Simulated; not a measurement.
# The energy per atom of CuSe (Cmcm)

A reference phase for chemical potentials: CuSe (Cmcm).

Program: an electronic-structure code. Level of theory: plane-wave PAW DFT, r2SCAN; relaxation of a reference phase for chemical potentials; PAW set soft_1. Results are calculated unless marked as measured.

## (1) Starting point

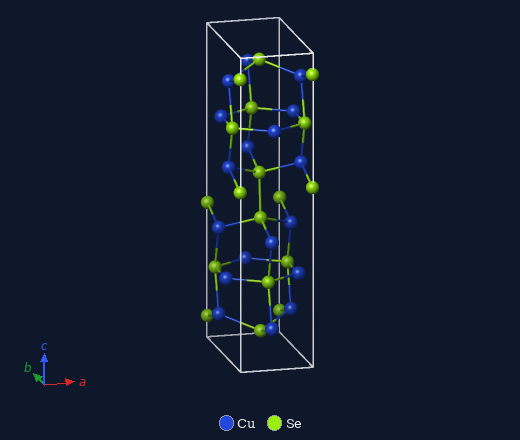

Start, viewed slightly off an axis; copper blue, selenium green. This picture shows the conventional cell, with its axes. Some periodic images of atoms are drawn too.

## (2) Reference phase

Cell and atoms are relaxed together, until forces and stress fall under their thresholds.

r2scan/input.yaml

```yaml
crystal:
  lattice:
    - [1.9552906, -3.517338, 0.0]
    - [1.9552906, 3.517338, 0.0]
    - [0.0, 0.0, 17.0808486]
  atoms:
    - { symbol: Cu, position: [0.35309205, 0.64690795, 0.61252552] }
    - { symbol: Cu, position: [0.64690795, 0.35309205, 0.38747448] }
    - { symbol: Cu, position: [0.64690795, 0.35309205, 0.11252552] }
    - { symbol: Cu, position: [0.35309205, 0.64690795, 0.88747448] }
    - { symbol: Cu, position: [0.43020076, 0.56979924, 0.25] }
    - { symbol: Cu, position: [0.56979924, 0.43020076, 0.75] }
    - { symbol: Se, position: [0.75469644, 0.24530356, 0.25] }
    - { symbol: Se, position: [0.24530356, 0.75469644, 0.75] }
    - { symbol: Se, position: [0.9808185, 0.0191815, 0.06993135] }
    - { symbol: Se, position: [0.0191815, 0.9808185, 0.56993135] }
    - { symbol: Se, position: [0.9808185, 0.0191815, 0.43006865] }
    - { symbol: Se, position: [0.0191815, 0.9808185, 0.93006865] }
basis:
  ecutwfc: 500
  xc_grid: 2
hamiltonian:
  xc: r2scan
  pseudopotentials: { kind: paw, paw: { folder: soft_1 } }
kpoints:
  mp_grid: { grid: [11, 11, 3] }
scf:
  occupations: { method: fermi_dirac, width: 0.05 }
  max_iter: 150
output:
  forces: true
  stress: true
relax:
  f_tol: 0.01
  max_steps: 60
  cell: {}
checkpoint:
  write: "../r2scan.run"
  compress: false
  write_wavefunctions: false
  write_every: 100000
```

Run with:

```bash
dft run input.yaml --threads 4 --pin off --max-ram 6594MiB --backend cpu --events-out ev --progress --plain --runs-dir out
```

Numbers of over 12 decimals in the logs are rounded to 6 here.

Output:

```text
[... repeated set-up lines and file paths are left out, and long positions are rounded to six places ...]
Engine: dft, aarch64-unknown-linux-gnu
Pseudopotentials: kind: paw
Pseudopotential: Cu, paw, valence charge 19, recommended cutoff 500 eV (meta_gga), soft_1/Cu.paw
Pseudopotential: Se, paw, valence charge 16, recommended cutoff 500 eV (meta_gga), soft_1/Se.paw
Functional definition: r2SCAN
  parameter k0 = 0.174
  parameter k1 = 0.065
  parameter a1 = 4.9479
  exchange = r2scan_x(k0 = k0, k1 = k1, a1 = a1)
  correlation = r2scan_c
Crystal: 12 atoms, lattice volume = 234.944 Å³
Basis set: ecut = 500 eV, 5973 PW (Γ), exchange–correlation on 60×60×250 points (8 copies of the dense FFT grid, shifted against one another)
Bands: 126, of which v1, the nominal top of the filled ones, is band 105 counted from 1 (104 counted from 0)
Symmetry: 8 space group operations
Space group: Cmcm (ITA 63), of the structure as read, at distance tolerance 6.2e-5 Å
k-points: 72 of 363
Non-local potential: Cu, projectors of the file, l = 0: 3, l = 1: 2, l = 2: 3, l = 3: 1
Non-local potential: Se, projectors of the file, l = 0: 2, l = 1: 2, l = 2: 3, l = 3: 1
PAW form: soft (Blöchl's): semilocal exchange-correlation on the pseudo side does not see the compensation charge
PAW frozen core: Cu, regenerated for the run's functional (the file was generated under x = pbe(κ = 0.804, μ = 0.219515), c = pbe(β = 0.066725))
PAW frozen core: Se, regenerated for the run's functional (the file was generated under x = pbe(κ = 0.804, μ = 0.219515), c = pbe(β = 0.066725))
PAW one-centre angular grid: Cu, 590 points (default); XC on 160 Gauss nodes
PAW one-centre angular grid: Se, 590 points (default); XC on 160 Gauss nodes
Initial density: superposition of atomic densities (chi_scale 0.1, normalization cell, long waves kept (reshape's long-wave potential 0.39 eV rms))
Initial wavefunctions: pseudopotential atomic-orbital guess
Functional: x = r2scan, c = r2scan; τ floored in thin density (d = 2e-4 eV/Å³)
SCF iter   1: F=—  HF=-72661.796197 eV  |F-HF|=—  |Δ(HF+E_count)|=         —  Δρ=7.20e-2  dr2=2.02e1  dr2_τ=5.24e-2  ethr=3.10e-3  ⟨swp⟩=5.7  Hψ=30028  notcnv=0  defer=47
preconditioner: auto → LDOS  [metal: Δε(μ)=0.020 eV  Ē_g=10.553 eV  σ=0.050 eV  W_gap=0.10  n_scr=80 (ndim 8)  ℏωp=24.5 eV  f_vac=0.084  D(μ)=2.60/eV (n_scr^D=6)  β→1.0]
SCF iter   2: F=—  HF=-72673.452123 eV  |F-HF|=—  |Δ(HF+E_count)|=    1.17e1  Δρ=3.55e-1  dr2=3.17e2  dr2_τ=1.11e0  ethr=3.10e-3  ⟨swp⟩=4.0  Hψ=19298  notcnv=0  defer=1056  recentre
SCF iter   3: F=—  HF=-72659.827030 eV  |F-HF|=—  |Δ(HF+E_count)|=    1.36e1  Δρ=4.52e-2  dr2=8.91e0  dr2_τ=2.17e-2  ethr=3.10e-3  ⟨swp⟩=3.8  Hψ=19941  notcnv=0  defer=746
SCF iter   4: F=—  HF=-72658.640116 eV  |F-HF|=—  |Δ(HF+E_count)|=    1.19e0  Δρ=1.54e-2  dr2=5.41e-1  dr2_τ=9.63e-3  ethr=3.10e-3  ⟨swp⟩=2.4  Hψ=11027  notcnv=0  defer=956
SCF iter   5: F=—  HF=-72658.603070 eV  |F-HF|=—  |Δ(HF+E_count)|=   3.70e-2  Δρ=1.17e-2  dr2=1.99e-1  dr2_τ=1.31e-3  ethr=2.58e-4  ⟨swp⟩=2.7  Hψ=13275  notcnv=0  defer=944
SCF iter   6: F=—  HF=-72658.579016 eV  |F-HF|=—  |Δ(HF+E_count)|=   2.41e-2  Δρ=3.53e-3  dr2=3.20e-2  dr2_τ=4.07e-4  ethr=9.46e-5  ⟨swp⟩=2.0  Hψ=12420  notcnv=0  defer=938
SCF iter   7: F=—  HF=-72658.573012 eV  |F-HF|=—  |Δ(HF+E_count)|=   6.00e-3  Δρ=1.52e-3  dr2=6.00e-3  dr2_τ=4.31e-5  ethr=1.53e-5  ⟨swp⟩=2.0  Hψ=11941  notcnv=0  defer=938
SCF iter   8: F=—  HF=-72658.572789 eV  |F-HF|=—  |Δ(HF+E_count)|=   2.23e-4  Δρ=7.79e-4  dr2=1.17e-3  dr2_τ=7.54e-6  ethr=2.86e-6  ⟨swp⟩=1.2  Hψ=8172  notcnv=0  defer=938
SCF iter   9: F=—  HF=-72658.572672 eV  |F-HF|=—  |Δ(HF+E_count)|=   1.17e-4  Δρ=1.17e-4  dr2=2.97e-5  dr2_τ=5.22e-7  ethr=5.57e-7  ⟨swp⟩=2.0  Hψ=10173  notcnv=0  defer=938
SCF iter  10: F=—  HF=-72658.572510 eV  |F-HF|=—  |Δ(HF+E_count)|=   1.63e-4  Δρ=1.10e-4  dr2=3.34e-5  dr2_τ=1.74e-7  ethr=1.41e-8  ⟨swp⟩=2.0  Hψ=12883  notcnv=0  defer=938
SCF iter  11: F=—  HF=-72658.572507 eV  |F-HF|=—  |Δ(HF+E_count)|=   2.71e-6  Δρ=2.10e-5  dr2=1.01e-6  dr2_τ=8.77e-9  ethr=1.41e-8  ⟨swp⟩=2.0  Hψ=10124  notcnv=0  defer=938
SCF iter  12: F=-72658.572507 eV  HF=-72658.572507 eV  |F-HF|=2.55e-8  |Δ(HF+E_count)|=   1.22e-7  Δρ=5.64e-6  dr2=4.88e-8  dr2_τ=9.75e-10  ethr=4.76e-11  ⟨swp⟩=3.8  Hψ=35413  notcnv=0
SCF 1 converged in 12 iterations: F = -72658.572507 eV  dr2 = 4.88e-8
  greatest PAW one-centre occupation: 1.002 electrons in one spin orbital (limit 2), on the Cu atom at site 3 (counted from 0), in its partial waves of l = 0
relax step   1: F+E_penalty+E_count = -72658.57250693 eV  Δ(F+E_penalty+E_count) = +0.000e0 eV  max|allowed force component| = 4.718e-2 eV/Å  Δτ_max = 0.0000 Å  P = +0.058 GPa  Ω = 234.944 Å³  (12 SCF iters, dr2 threshold 1.00e-7 eV, accepted)
[... the SCF cycles and remarks between the steps are left out from here to the last step ...]
relax step   2: F+E_penalty+E_count = -72658.57534044 eV  Δ(F+E_penalty+E_count) = -2.834e-3 eV  max|allowed force component| = 4.166e-2 eV/Å  Δτ_max = 0.0126 Å  P = -0.004 GPa  Ω = 235.268 Å³  energy of the carried Pulay correction = -8.869e-5 eV  (7 SCF iters, dr2 threshold 1.39e-7 eV, accepted)
relax step   3: F+E_penalty+E_count = -72658.58079415 eV  Δ(F+E_penalty+E_count) = -5.454e-3 eV  max|allowed force component| = 1.315e-2 eV/Å  Δτ_max = 0.0592 Å  P = +0.065 GPa  Ω = 235.523 Å³  energy of the carried Pulay correction = -1.587e-4 eV  (8 SCF iters, dr2 threshold 1.08e-7 eV, accepted)
relax step   4: F+E_penalty+E_count = -72658.58021239 eV  Δ(F+E_penalty+E_count) = +5.818e-4 eV  max|allowed force component| = 1.656e-2 eV/Å  Δτ_max = 0.0238 Å  P = -0.070 GPa  Ω = 236.237 Å³  energy of the carried Pulay correction = -3.539e-4 eV  (8 SCF iters, dr2 threshold 5.67e-8 eV, rejected (line search))
relax step   5: F+E_penalty+E_count = -72658.58109543 eV  Δ(F+E_penalty+E_count) = -3.013e-4 eV  max|allowed force component| = 2.505e-3 eV/Å  Δτ_max = 0.0116 Å  P = -0.005 GPa  Ω = 235.857 Å³  energy of the carried Pulay correction = -2.501e-4 eV  (10 SCF iters, accepted)
Basis set: ecut = 500 eV, 6005 PW (Γ), exchange–correlation on 60×60×256 points (8 copies of the dense FFT grid, shifted against one another)
Initial wavefunctions: pseudopotential atomic-orbital guess (no wavefunctions were taken with the density)
iter 1 solved again at ethr=7.13e-8 eV; its pass at ethr=3.10e-3 eV (dr2=1.50e-4 eV) is discarded
SCF iter   1: F=—  HF=-72658.581185 eV  |F-HF|=—  |Δ(HF+E_count)|=         —  Δρ=9.71e-5  dr2=4.98e-7  dr2_τ=2.44e-7  ethr=7.13e-8  ⟨swp⟩=3.0  Hψ=56699  notcnv=0
SCF iter   2: F=—  HF=-72658.581368 eV  |F-HF|=—  |Δ(HF+E_count)|=   1.84e-4  Δρ=3.49e-5  dr2=1.91e-6  dr2_τ=1.44e-8  ethr=2.37e-10  ⟨swp⟩=2.2  Hψ=16697  notcnv=0
SCF iter   3: F=—  HF=-72658.581368 eV  |F-HF|=—  |Δ(HF+E_count)|=   3.20e-7  Δρ=1.54e-5  dr2=2.84e-7  dr2_τ=5.45e-9  ethr=2.37e-10  ⟨swp⟩=2.0  Hψ=16671  notcnv=0
SCF iter   4: F=—  HF=-72658.581368 eV  |F-HF|=—  |Δ(HF+E_count)|=   1.06e-7  Δρ=2.17e-6  dr2=9.08e-9  dr2_τ=9.92e-10  ethr=1.35e-10  ⟨swp⟩=2.0  Hψ=16173  notcnv=0
SCF iter   5: F=—  HF=-72658.581368 eV  |F-HF|=—  |Δ(HF+E_count)|=   4.76e-9  Δρ=1.36e-6  dr2=6.20e-9  dr2_τ=1.42e-10  ethr=4.32e-12  ⟨swp⟩=2.0  Hψ=14927  notcnv=0
SCF iter   6: F=—  HF=-72658.581368 eV  |F-HF|=—  |Δ(HF+E_count)|=  2.62e-10  Δρ=2.46e-7  dr2=1.92e-10  dr2_τ=1.18e-11  ethr=2.95e-12  ⟨swp⟩=2.0  Hψ=12264  notcnv=0
SCF iter   7: F=-72658.581368 eV  HF=-72658.581368 eV  |F-HF|=1.46e-11  |Δ(HF+E_count)|=  1.02e-10  Δρ=1.14e-7  dr2=1.45e-11  dr2_τ=2.39e-12  ethr=1.00e-12  ⟨swp⟩=4.0  Hψ=31599  notcnv=0
SCF 6 converged in 7 iterations: F = -72658.581368 eV  dr2 = 1.45e-11
relax step   6: F+E_penalty+E_count = -72658.58136785 eV  Δ(F+E_penalty+E_count) = -2.724e-4 eV  max|allowed force component| = 2.576e-3 eV/Å  Δτ_max = 0.0000 Å  P = -0.004 GPa  Ω = 235.857 Å³  stress off target by 9.40e-3 GPa  SCF on the basis re-selected at this cell (its energy is not comparable with the rows above)  (7 SCF iters)
basis re-selected at this cell: Δ(F+E_penalty+E_count) = -2.724e-4 eV, ΔP = +0.002 GPa vs the last step (what re-selecting the basis moved, of the pressure what is left beyond the Pulay correction that the steps carried, after the strain that the cell walked [...]
SCF converged after 7 iterations
Free energy (F): -72658.581368 eV
Harris-Foulkes:  -72658.581368 eV  (|F-HF|=1.46e-11)
Internal energy: -72658.547323 eV  (E = F + TS)
E sigma→0 (E₀):  -72658.564345 eV
Entropy (-TS):   -0.034045 eV (-2.837 meV/atom)
Fermi energy:    9.221305 eV
--- Per-component energies (eV) ---
  E_band       = -5390.315677
  E_kinetic    = 2219.773364
  E_local      = -49929.798506  (includes V_loc(G=0)·N_el)
  E_nonlocal   = 3304.564277
  E_hartree    = 23018.653917
  E_xc         = -853.987616
  E_vxc        = -1120.232370  (∫ρ·V_xc dr)
  E_paw        = -23867.632272  (= ΣΔE_a)
  E_vpaw       = -5965.043335  (= ΣTr[D̂ρ^β])
  E_aug_tail   = 0.002434  (compensation charges beyond the density's cutoff)
  E_vtau       = 63.110363  (kinetic-family band-sum trace: ∫τ·v_τ [+ j·A + Jᵃ·Aᵃ] dr)
  E_ewald      = -26537.727721
  E_core_change = -12.395201  (= ΣΔE_core)
  E_smearing   = -0.034045  (= −TS)
  E_closure    = 0.000000  (closes the sum)
  Σ components = -72658.581368   (vs F -72658.581368, Δ=0.00e0)
--- Forces (eV/Å), atoms counted from 1 ---
  atom   1  Cu     0.00000000    -0.00098252    -0.00076763
  atom   2  Cu     0.00000000     0.00098252     0.00076763
  atom   3  Cu     0.00000000     0.00098252    -0.00076763
  atom   4  Cu     0.00000000    -0.00098252     0.00076763
  atom   5  Cu     0.00000000     0.00257637     0.00000000
  atom   6  Cu     0.00000000    -0.00257637     0.00000000
  atom   7  Se     0.00000000     0.00058208     0.00000000
  atom   8  Se     0.00000000    -0.00058208     0.00000000
  atom   9  Se     0.00000000    -0.00110423    -0.00108817
  atom  10  Se     0.00000000     0.00110423    -0.00108817
  atom  11  Se     0.00000000    -0.00110423     0.00108817
  atom  12  Se     0.00000000     0.00110423     0.00108817
  max |Σ_I F_I| component: 1.73e-18 eV/Å
--- Stress (GPa, compression-positive) ---
       -0.007762       0.000000       0.000000
        0.000000      -0.009397       0.000000
        0.000000       0.000000       0.006454
  P = ⅓ Tr σ = -0.0036 GPa (-0.036 kbar)
--- Relaxed structure (5 steps of the walk, 4 accepted, 1 SCFs on fresh bases) ---
  F+E_penalty+E_count = -72658.58136785 eV   max|allowed force component| = 2.576e-3 eV/Å   (the final SCF, on the basis selected at the relaxed cell)
  cell:  # Å, volume = 235.8571 Å³
    - [1.964122, -3.501295, 0.0]
    - [1.964122, 3.501295, 0.0]
    - [0.0, 0.0, 17.148321]
  atoms:
    - { symbol: Cu, position: [0.347159, 0.652841, 0.611202] }
    - { symbol: Cu, position: [0.652841, 0.347159, 0.388798] }
    - { symbol: Cu, position: [0.652841, 0.347159, 0.111202] }
    - { symbol: Cu, position: [0.347159, 0.652841, 0.888798] }
    - { symbol: Cu, position: [0.419205, 0.580795, 0.25] }
    - { symbol: Cu, position: [0.580795, 0.419205, 0.750000] }
    - { symbol: Se, position: [0.745648, 0.254352, 0.25] }
    - { symbol: Se, position: [0.254352, 0.745648, 0.750000] }
    - { symbol: Se, position: [0.985761, 0.014239, 0.069885] }
    - { symbol: Se, position: [0.014239, 0.985761, 0.569885] }
    - { symbol: Se, position: [0.985761, 0.014239, 0.430115] }
    - { symbol: Se, position: [0.014239, 0.985761, 0.930115] }
```

It took 5.1 min on 4 threads of Arm Neoverse V2, shared host; peak memory 2.4 GiB.

The steps of the relaxation:

```tsv
step	energy less that of the first step (eV)	largest force component (eV/Å)	pressure (GPa)	volume (Å³)
1	0.0000	0.0472	0.06	234.94
2	-0.0028	0.0417	0.00	235.27
3	-0.0083	0.0131	0.06	235.52
4	-0.0077	0.0166	-0.07	236.24
5	-0.0086	0.0025	-0.01	235.86
6*	-0.0089	0.0026	0.00	235.86
```

Relaxation steps marked * repeat the geometry before them on a plane-wave basis chosen anew for their cell, so energy and pressure can jump there. Relaxation step 4 was tried and not accepted.

Forces are held to the 8 operations that the run works with; a distortion that breaks them can't arise in this run.

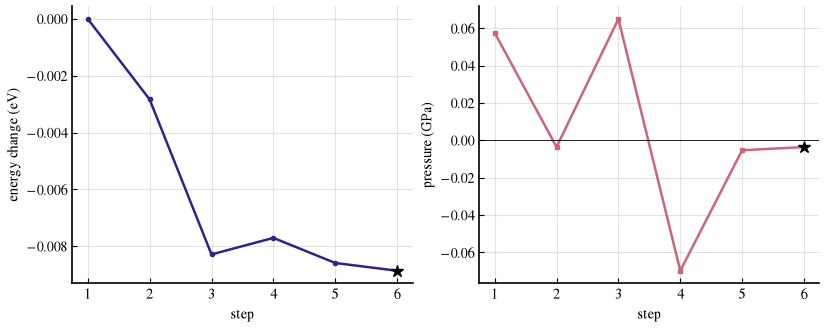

Energy and pressure along the relaxation. Stars mark steps on a basis chosen anew.

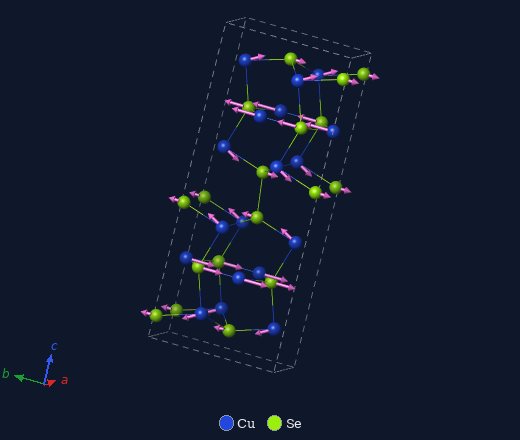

Displacements in the relaxation, exaggerated, measured against the changing cell; the longest in the cell stands for 0.08 Å. Some periodic images of atoms are drawn too.

```tsv
conventional cell, symmetrised	before	after	change
a (Å)	3.911	3.928	+0.5 %
b (Å)	7.035	7.003	-0.5 %
c (Å)	17.081	17.148	+0.4 %
volume (Å³/atom)	19.58	19.65	+0.4 %
```

The atoms that moved most (Å, as changes of fractional coordinates times the final cell):

```tsv
atom	dx	dy	dz	length
Cu6	0.000	-0.077	0.000	0.077
Cu5	0.000	0.077	0.000	0.077
Se8	0.000	-0.063	0.000	0.063
Se7	0.000	0.063	0.000	0.063
Cu4	0.000	0.042	0.023	0.047
Cu1	0.000	0.042	-0.023	0.047
Cu3	0.000	-0.042	-0.023	0.047
Cu2	0.000	-0.042	0.023	0.047
```

The relaxed structure:

```xyz
12
Lattice="1.9641 -3.5013 0.0000 1.9641 3.5013 0.0000 0.0000 0.0000 17.1483" Properties=species:S:1:pos:R:3 pbc="T T T"
Cu    1.9641    1.0703   10.4811
Cu    1.9641   -1.0703    6.6672
Cu    1.9641   -1.0703    1.9069
Cu    1.9641    1.0703   15.2414
Cu    1.9641    0.5658    4.2871
Cu    1.9641   -0.5658   12.8612
Se    1.9641   -1.7202    4.2871
Se    1.9641    1.7202   12.8612
Se    1.9641   -3.4016    1.1984
Se    1.9641    3.4016    9.7726
Se    1.9641   -3.4016    7.3757
Se    1.9641    3.4016   15.9499
```

This step gave:

```yaml
energy_per_atom_on_the_program_s_zero: -6054.8804 eV
```

The relaxation ends with a largest force component of 0.0026 eV/Å and a pressure of 0.00 GPa.

## (3) What came out

| Property | Result |
| --- | --- |
| formation energy from Cu (fcc) and Se (trigonal (grey) selenium) | -0.184 eV/atom |
| volume per atom, start and end | 19.58 and 19.65 Å³ |
| cell vectors at the end, lengths | 4.015, 4.015, 17.148 Å |

**Reading.** The cell grew by 0.4 % in volume. First to last step the energy falls by 0.009 eV, across changes of basis; the largest move, 0.08 Å, is that of Cu5 and 1 other atom alike. The energy per atom is on the program's own zero and has a meaning only in differences between runs alike.

[Logs are printed without paths, hosts, clocks, repeated set-up lines and the standing remarks that a program may print on its own settings, such as how far it seeks lower states.]

[Elemental Th, Pa, Ac and Ra were run at their measured lattice, without relaxation.]

[Hosts, paths, dates, database ids (printed as entryN), source tags and the programs' standing remarks are cut or masked in the printed files.]
